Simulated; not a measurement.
# Single-point calculation of PbO

System: PbO (4 atoms in the cell).
Method: DFT, r2SCAN, PAW with the program's default frozen-core files, scalar-relativistic; levels at fixed fractional wave vectors of a strained or displaced cell, no spin polarisation.

The structure derives from an entry of the Crystallography Open Database. It belongs to a series of runs on one base structure; here: under 15 GPa. Figures and captions count atoms from 1; the log counts them from 0 in places.

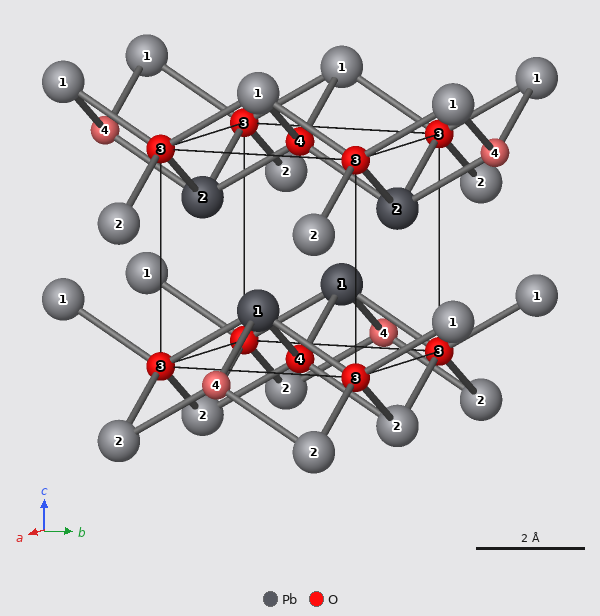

**Figure 1.** The structure (ball-and-stick view of the cell of the calculation, seen slightly off an axis; neighbours outside the cell are drawn fainter; atoms are numbered from 1 in the order of the input). An atom can appear more than once, as a periodic image. Near neighbours in the periodic cell (some may lie outside the picture): Pb has 4 O at 2.28 Å; O has 4 Pb at 2.28 Å.

## Input
```yaml
crystal:
  lattice:
    - [3.93009835764, 0.0, 0.0]
    - [0.0, 3.93009835764, 0.0]
    - [0.0, 0.0, 4.06595209274]
  atoms:
    - { symbol: Pb, position: [0.0, 0.5, 0.282504266288] }
    - { symbol: Pb, position: [0.5, 0.0, 0.717495733712] }
    - { symbol: O, position: [0.0, 0.0, 0.0] }
    - { symbol: O, position: [0.5, 0.5, 0.0] }
kpoints:
  mp_grid: { grid: [6, 6, 4] }
scf:
  occupations: { method: fixed }
  convergence: { dr2_threshold: 1.0e-10 }
hamiltonian:
  xc: r2scan
  pseudopotentials: { kind: paw }
output:
  forces: true
  stress: true
  eigenstates:
    kpoints:
      - [0.0, 0.0, 0.0]
      - [0.5, 0.5, 0.0]
      - [0.0, 0.0, -0.382700427]
      - [0.0, 0.0, -0.5]
      - [-0.5, -0.5, -0.5]
      - [0.0, -0.5, -0.5]
      - [-0.5, 0.0, -0.5]
      - [0.0, -0.5, 0.0]
      - [-0.5, 0.0, 0.0]
  eigenvalues: true
```

Run as:
```bash
dft run input.yaml --threads 1 --pin off --max-ram 3072MiB --backend cpu --events-out ev --progress --plain --runs-dir out
```

## The program's output
```
Engine: dft, x86_64-unknown-linux-gnu
Pseudopotentials: kind: paw
Pseudopotential: Pb, paw, valence charge 14, recommended cutoff 500 eV (meta_gga), Pb.paw
Pseudopotential: O, paw, valence charge 6, recommended cutoff 500 eV (meta_gga), O.paw
Functional definition: r2SCAN
  parameter k0 = 0.174
  parameter k1 = 0.065
  parameter a1 = 4.9479
  exchange = r2scan_x(k0 = k0, k1 = k1, a1 = a1)
  correlation = r2scan_c
Crystal: 4 atoms, lattice volume = 62.801 Å³
Basis set: ecut = 500 eV, 1607 PW (Γ), exchange–correlation on 120×120×120 points (64 copies of the dense FFT grid, shifted against one another)
Bands: 24, of which v1, the nominal top of the filled ones, is band 20 counted from 1 (19 counted from 0)
Symmetry: 16 space group operations
Space group: P4/nmm (ITA 129), of the structure as read, at distance tolerance 4.0e-5 Å
k-points: 30 of 144
Non-local potential: Pb, projectors of the file, l = 0: 2, l = 1: 2, l = 2: 2, l = 3: 2
Non-local potential: O, projectors of the file, l = 0: 2, l = 1: 2, l = 2: 1
PAW form: soft (Blöchl's): semilocal exchange-correlation on the pseudo side does not see the compensation charge
PAW frozen core: Pb, regenerated for the run's functional (the file was generated under x = pbe(κ = 0.804, μ = 0.2195149727645171), c = pbe(β = 0.06672455060314922))
PAW frozen core: O, regenerated for the run's functional (the file was generated under x = pbe(κ = 0.804, μ = 0.2195149727645171), c = pbe(β = 0.06672455060314922))
PAW one-centre angular grid: Pb, 590 points (default); XC on 160 Gauss nodes
PAW one-centre angular grid: O, 302 points (default); XC on 160 Gauss nodes
Initial density: superposition of atomic densities (neutral atoms: chi_scale 0, normalization atom), corrected by the library's trained network
Initial wavefunctions: pseudopotential atomic-orbital guess
Functional: x = r2scan, c = r2scan; τ floored in thin density (d = 2e-4 eV/Å³)
SCF iter   1: F=—  HF=-24977.907803 eV  |F-HF|=—  |Δ(HF+E_count)|=         —  Δρ=9.89e-3  dr2=5.20e-2  dr2_τ=1.16e-1  ethr=1.77e-3  ⟨swp⟩=5.0  Hψ=2752  notcnv=0  defer=54
preconditioner: auto → Resta (q_TF=auto, 2.531 Å⁻¹)  ε∞=4.1  [insulator: Δε(μ)=0.994 eV  Ē_g=16.872 eV  n_scr=18 (ndim 8)  ℏωp=29.6 eV  f_vac=0.000  ε∞_Penn≈4.1]
SCF iter   2: F=—  HF=-24977.992156 eV  |F-HF|=—  |Δ(HF+E_count)|=   8.44e-2  Δρ=5.31e-3  dr2=1.16e-2  dr2_τ=8.49e-4  ethr=1.30e-4  ⟨swp⟩=2.5  Hψ=1644  notcnv=0  defer=57
SCF iter   3: F=—  HF=-24977.991782 eV  |F-HF|=—  |Δ(HF+E_count)|=   3.74e-4  Δρ=1.13e-3  dr2=3.76e-4  dr2_τ=5.97e-5  ethr=2.90e-5  ⟨swp⟩=2.4  Hψ=1274  notcnv=0  defer=58
SCF iter   4: F=—  HF=-24977.991995 eV  |F-HF|=—  |Δ(HF+E_count)|=   2.13e-4  Δρ=2.63e-4  dr2=3.50e-5  dr2_τ=1.64e-6  ethr=9.41e-7  ⟨swp⟩=2.4  Hψ=1206  notcnv=0  defer=57
SCF iter   5: F=—  HF=-24977.992017 eV  |F-HF|=—  |Δ(HF+E_count)|=   2.19e-5  Δρ=1.79e-4  dr2=1.95e-5  dr2_τ=1.80e-6  ethr=8.75e-8  ⟨swp⟩=2.1  Hψ=1322  notcnv=0  defer=57
SCF iter   6: F=—  HF=-24977.992012 eV  |F-HF|=—  |Δ(HF+E_count)|=   4.52e-6  Δρ=1.93e-5  dr2=2.19e-7  dr2_τ=3.24e-8  ethr=4.88e-8  ⟨swp⟩=2.0  Hψ=929  notcnv=0  defer=55
SCF iter   7: F=—  HF=-24977.992016 eV  |F-HF|=—  |Δ(HF+E_count)|=   3.71e-6  Δρ=8.11e-6  dr2=4.47e-8  dr2_τ=1.73e-9  ethr=5.47e-10  ⟨swp⟩=2.5  Hψ=1349  notcnv=0  defer=52
SCF iter   8: F=—  HF=-24977.992016 eV  |F-HF|=—  |Δ(HF+E_count)|=   6.39e-9  Δρ=1.70e-6  dr2=2.08e-9  dr2_τ=5.75e-11  ethr=1.12e-10  ⟨swp⟩=2.5  Hψ=1175  notcnv=0  defer=53
SCF iter   9: F=—  HF=-24977.992016 eV  |F-HF|=—  |Δ(HF+E_count)|=  6.91e-11  Δρ=4.24e-7  dr2=1.18e-10  dr2_τ=7.48e-12  ethr=5.21e-12  ⟨swp⟩=2.0  Hψ=1313  notcnv=0  defer=53
SCF iter  10: F=-24977.992016 eV  HF=-24977.992016 eV  |F-HF|=7.28e-12  |Δ(HF+E_count)|=  2.55e-11  Δρ=6.97e-8  dr2=3.45e-12  dr2_τ=3.58e-13  ethr=1.00e-12  ⟨swp⟩=8.2  Hψ=3589  notcnv=0
SCF 1 converged in 10 iterations: F = -24977.992016 eV  dr2 = 3.45e-12
  greatest PAW one-centre occupation: 0.982 electrons in one spin orbital (limit 2), on the Pb atom at site 1 (counted from 0), in its partial waves of l = 2
```

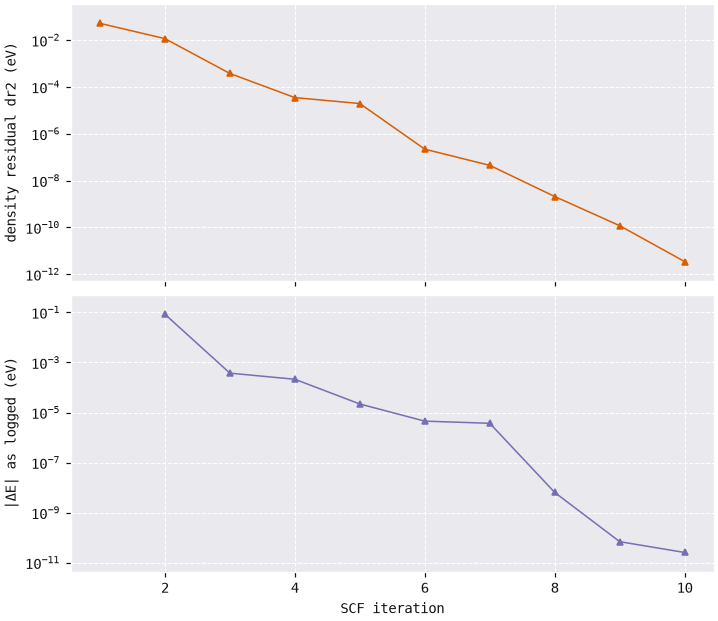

**Figure 2.** Convergence of the self-consistent field: density residual dr2 and size of the energy change against the SCF iteration. The residual falls at every step.

```
NSCF: frozen V_eff on 9 k-points
SCF converged after 10 iterations
Free energy (F): -24977.992016 eV
Harris-Foulkes:  -24977.992016 eV  (|F-HF|=7.28e-12)
Internal energy: -24977.992016 eV  (E = F + TS)
E sigma→0 (E₀):  -24977.992016 eV
Fermi energy:    11.584567 eV
--- Per-component energies (eV) ---
  E_band       = -0.791572
  E_kinetic    = 937.881833
  E_local      = -2404.709347  (includes V_loc(G=0)·N_el)
  E_nonlocal   = 799.886589
  E_hartree    = 950.475144
  E_xc         = -565.799962
  E_vxc        = -504.100592  (∫ρ·V_xc dr)
  E_paw        = -21190.505045  (= ΣΔE_a)
  E_vpaw       = -764.842657  (= ΣTr[D̂ρ^β])
  E_aug_tail   = 0.002103  (compensation charges beyond the density's cutoff)
  E_vtau       = 34.140257  (kinetic-family band-sum trace: ∫τ·v_τ [+ j·A + Jᵃ·Aᵃ] dr)
  E_ewald      = -3507.090455
  E_core_change = 1.867123  (= ΣΔE_core)
  E_smearing   = -0.000000  (= −TS)
  E_closure    = 0.000000  (closes the sum)
  Σ components = -24977.992016   (vs F -24977.992016, Δ=0.00e0)
--- Forces (eV/Å), atoms counted from 1 ---
  atom   1  Pb     0.00000000     0.00000000     0.00060900
  atom   2  Pb     0.00000000     0.00000000    -0.00060900
  atom   3  O      0.00000000     0.00000000     0.00000000
  atom   4  O      0.00000000     0.00000000     0.00000000
  max |Σ_I F_I| component: 0.00e0 eV/Å
--- Stress (GPa, compression-positive) ---
       15.029810       0.000000       0.000000
        0.000000      15.029810       0.000000
        0.000000       0.000000      14.986145
  P = ⅓ Tr σ = 15.0153 GPa (150.153 kbar)
--- Band table (eV; the first three rows and the last of 30) ---
  k-point 0: bands = ["-8.2910", "-7.5645", "-5.0369", "-5.0369", "-5.0005", "-4.9214", "-4.7913", "-4.6591", "-4.6257", "-4.6257", "-4.5505", "-3.3636", "4.0036", "5.2662", "6.6166", "6.6166", "9.6357", "9.6357", "9.7340", "11.4109", "16.1694", "17.4656", "17.4656", "19.8293"]
  k-point 1: bands = ["-8.2167", "-7.5073", "-4.9955", "-4.9955", "-4.9112", "-4.9063", "-4.8849", "-4.7072", "-4.7072", "-4.6632", "-4.5874", "-3.3219", "2.4806", "6.9320", "6.9320", "7.3076", "9.6466", "9.6525", "9.6525", "11.5637", "14.9163", "16.0805", "16.0805", "17.2993"]
  k-point 2: bands = ["-8.1402", "-7.4459", "-5.0206", "-4.8740", "-4.8740", "-4.8684", "-4.8684", "-4.8356", "-4.7529", "-4.7316", "-4.6371", "-3.2849", "1.6880", "7.2954", "7.2954", "9.0772", "9.5636", "9.6490", "9.6490", "11.2851", "14.3102", "15.0800", "15.0800", "15.1929"]
  k-point 29: bands = ["-7.7292", "-7.7292", "-4.8808", "-4.8808", "-4.8379", "-4.8379", "-4.7494", "-4.7494", "-4.6898", "-4.6898", "-3.7236", "-3.7236", "3.2153", "3.2153", "6.8231", "6.8231", "8.6630", "8.6630", "10.3472", "10.3472", "15.9706", "15.9706", "18.6391", "18.6391"]
```

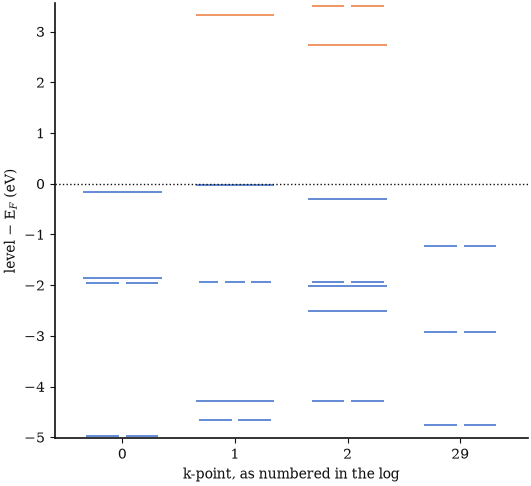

**Figure 3.** Kohn–Sham levels near the Fermi level (dotted) at the few k-points that the log prints; levels within 0.02 eV of each other stand side by side. Among these points the highest filled and lowest empty levels are 2.75 eV apart; the gap on the full mesh, 1.01 eV, has an edge at a point that isn't printed.

## Results in brief

```csv
quantity,value
outcome,converged
space group (tolerance 0.01 Å),P4/nmm (129)
electrons treated,40
free energy,−24977.9920 eV
Fermi energy,11.585 eV
gap on the k-point mesh,1.01 eV
pressure,15.02 GPa
largest force (length of the vector),0.001 eV/Å
hardware,"1 thread of Intel Xeon (Sapphire Rapids), 64 GiB of memory available, shared host"
wall time,6.1 s
peak memory,0.51 GiB
```

## Remarks

Spin–orbit coupling is left out, which matters for Pb. The cell is under a pressure of 15.0 GPa at this level, so it is not at its equilibrium volume.
